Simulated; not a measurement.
# F4S: geometry optimisation in Python

What geometry does F4S take? The task is a geometry optimisation, for F4S. SMILES: FS(F)(F)F.

Computed with the Python package of the program. Level of theory: PBE/cc-pVDZ.

**Experimental background.**

From NIST CCCBDB Release 22 (SRD 101), experimental dipoles, for the gas of F4S: dipole moment 0.632 D.

How close the calculation comes is told below.

## (1) The system

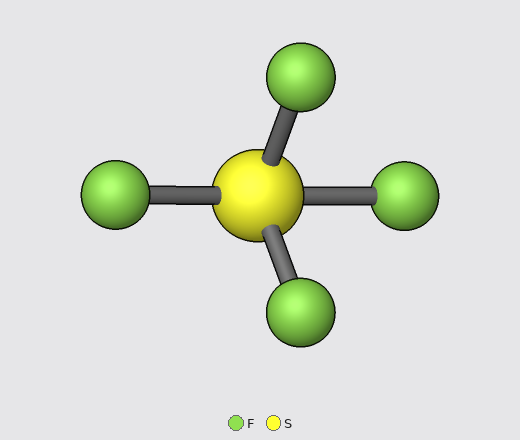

The structure that the script starts from, seen from a chosen angle (fluorine green, sulfur yellow).

The script holds or builds the structure itself.

## (2) The code

File run_opt.py:

```python
"""Geometry optimisation of F4S."""

import itertools
import warnings

import dft as az
from ase.data import atomic_numbers, covalent_radii
import numpy as np


def main() -> None:
    warnings.simplefilter("ignore", az.DeckWarning)

    geometry = (
        az.Crystal.molecule()
        .atom("F", (-0.58399, -0.20638, 1.22909))
        .atom("S", (0.06382, -0.35814, -0.243))
        .atom("F", (1.58537, -0.50927, 0.48064))
        .atom("F", (-1.47318, -0.11417, -0.90587))
        .atom("F", (0.40797, 1.18796, -0.56086))
    )

    base = (
        geometry.calculation()
        .basis(gaussian="cc-pVDZ")
        .functional("PBE")
    )
    symbols = [site.symbol for site in geometry.cartesian_sites]
    start = np.array([site.position_ang for site in geometry.cartesian_sites], dtype=float)
    def progress(event):
        if event["event"] == "relax_step":
            row = event["data"]
            print(f"step {row['step']:3d}  E = {row['lagrangian_ev']:.6f} eV  largest force component {row['allowed_force_max_ev_ang']:.4f} eV/A")


    report = base.relax(force_tolerance=0.01, max_steps=100).session().plan().execute(on_event=progress).report
    end = np.array(report["positions_ang"])

    print("reference energy %16.6f eV" % report["reference_energy_ev"])
    print("total energy     %16.6f eV" % report["free_energy_ev"])
    print("occupied orbitals outside the frozen core (up, down):", report["n_occupied"], " frozen:", report["n_frozen"], " virtual:", report["n_virtual"])

    # pairs closer than 1.2 times the sum of covalent radii, before or after
    radius = [covalent_radii[atomic_numbers[s]] for s in symbols]
    span = lambda where, i, j: np.linalg.norm(where[i] - where[j])
    bonded = [(i, j) for i, j in itertools.combinations(range(len(symbols)), 2) if min(span(start, i, j), span(end, i, j)) < 1.2 * (radius[i] + radius[j])]
    print("pair        before    after (A)")
    for i, j in bonded:
        print(f"{symbols[i]}{i}-{symbols[j]}{j}".ljust(10), f"{span(start, i, j):8.4f} {span(end, i, j):8.4f}")
    for first, second in list(itertools.combinations(bonded, 2)):
        shared = set(first) & set(second)
        if shared and symbols[(j := shared.pop())] != "H":
            i, k = sorted((set(first) | set(second)) - {j})
            u, v = end[i] - end[j], end[k] - end[j]
            angle = np.degrees(np.arccos(np.clip(u @ v / np.linalg.norm(u) / np.linalg.norm(v), -1, 1)))
            print(f"final angle {symbols[i]}{i}-{symbols[j]}{j}-{symbols[k]}{k}: {angle:.2f} deg")


if __name__ == "__main__":
    main()
```

## (3) What the engine is handed

The package turns the script's settings into the engine's input:

```yaml
crystal:
  periodic: [false, false, false]
  atoms:
    - { symbol: F, position_ang: [-0.58399, -0.20638, 1.22909] }
    - { symbol: S, position_ang: [0.06382, -0.35814, -0.243] }
    - { symbol: F, position_ang: [1.58537, -0.50927, 0.48064] }
    - { symbol: F, position_ang: [-1.47318, -0.11417, -0.90587] }
    - { symbol: F, position_ang: [0.40797, 1.18796, -0.56086] }
basis:
  gaussian:
    orbitals: cc-pVDZ
hamiltonian:
  xc: pbe
relax:
  f_tol: 0.01
  max_steps: 100
```

## (4) Running it

Run with:

```sh
$ python run_opt.py
```

Output:

```text
step   1  E = -21686.438885 eV  largest force component 0.8980 eV/A
step   2  E = -21686.455699 eV  largest force component 0.4779 eV/A
step   3  E = -21686.464285 eV  largest force component 0.0316 eV/A
step   4  E = -21686.464466 eV  largest force component 0.0172 eV/A
step   5  E = -21686.464519 eV  largest force component 0.0158 eV/A
step   6  E = -21686.464543 eV  largest force component 0.0039 eV/A
reference energy    -21686.464554 eV
total energy        -21686.464554 eV
occupied orbitals outside the frozen core (up, down): [26, 26]  frozen: 0  virtual: [48, 48]
pair        before    after (A)
F0-S1        1.6155   1.6349
S1-F2        1.6916   1.7108
S1-F3        1.6915   1.7108
S1-F4        1.6155   1.6349
final angle F0-S1-F2: 88.09 deg
final angle F0-S1-F3: 88.09 deg
final angle F0-S1-F4: 100.56 deg
final angle F2-S1-F3: 174.02 deg
final angle F2-S1-F4: 88.09 deg
final angle F3-S1-F4: 88.09 deg
```

Run time: 9.9 s. Hardware: 1 thread of Arm Neoverse V2, shared host; peak memory 0.2 GiB.

## (5) What the engine kept of the run

From the engine's report, whether the script printed it or not:

```tsv
item	value
SCF cycles in all	60
orbitals	74
total energy (eV)	-21686.46455
```

## (6) Path of the relaxation

Step by step:

```
step  E - E(step 1) (eV)  largest force component (eV/Å)
   1              0.0000                          0.8980
   2             -0.0168                          0.4779
   3             -0.0254                          0.0316
   4             -0.0256                          0.0172
   5             -0.0256                          0.0158
   6             -0.0257                          0.0039
```

Step 1 is the start.

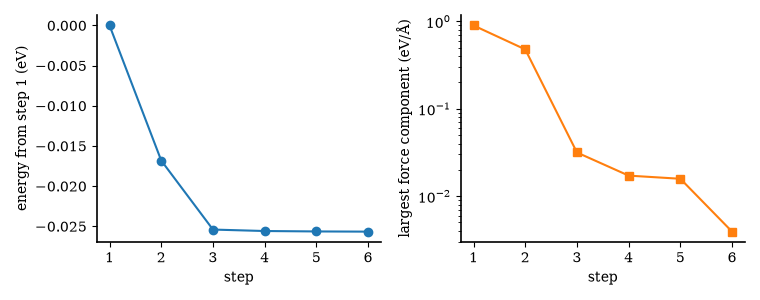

Energy and largest force along the relaxation.

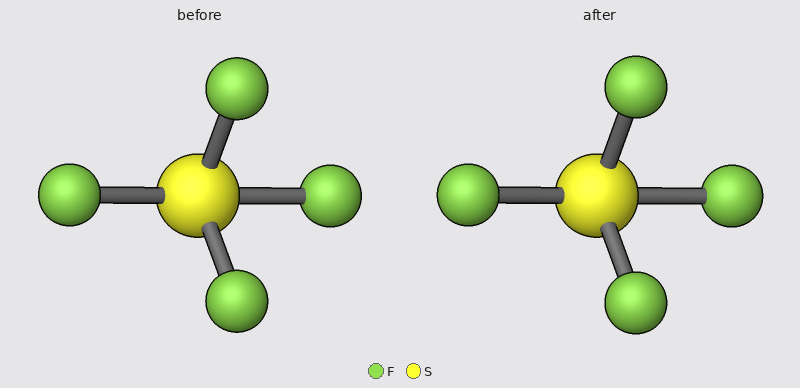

The structure before (left) and after (right) the relaxation, drawn at the same scale. The change is too small to see at this scale.

Before: Bond lengths: F1–S2 1.615 Å, S2–F3 1.692 Å, S2–F4 1.692 Å, S2–F5 1.616 Å. Angles: F1–S2–F3 88.8°, F1–S2–F4 88.8°, F1–S2–F5 100.1°, F3–S2–F4 176.2°, F3–S2–F5 88.7°, F4–S2–F5 88.8°.

After: Bond lengths: F1–S2 1.635 Å, S2–F3 1.711 Å, S2–F4 1.711 Å, S2–F5 1.635 Å. Angles: F1–S2–F3 88.1°, F1–S2–F4 88.1°, F1–S2–F5 100.6°, F3–S2–F4 174.0°, F3–S2–F5 88.1°, F4–S2–F5 88.1°.

## (7) Results

| quantity | value |
| --- | --- |
| total energy | -21686.4646 eV |
| dipole moment | 0.98 D |
| moves of the relaxation | 5 |
| energy gained | 0.026 eV |
| last largest force component | 0.0039 eV/Å |

**Reading.** After 5 moves the largest shift is 0.025 Å. Measured dipole moment of F4S: 0.632 D (NIST CCCBDB Release 22 (SRD 101), experimental dipoles). This calculation gives 0.98 D (+54.4 %). So large a miss can be the level of theory's own, or it may mean another phase, state or a wrong row. The end point is the stationary point reached from this start; no frequency run checks that it is a minimum, and the basis set is modest.
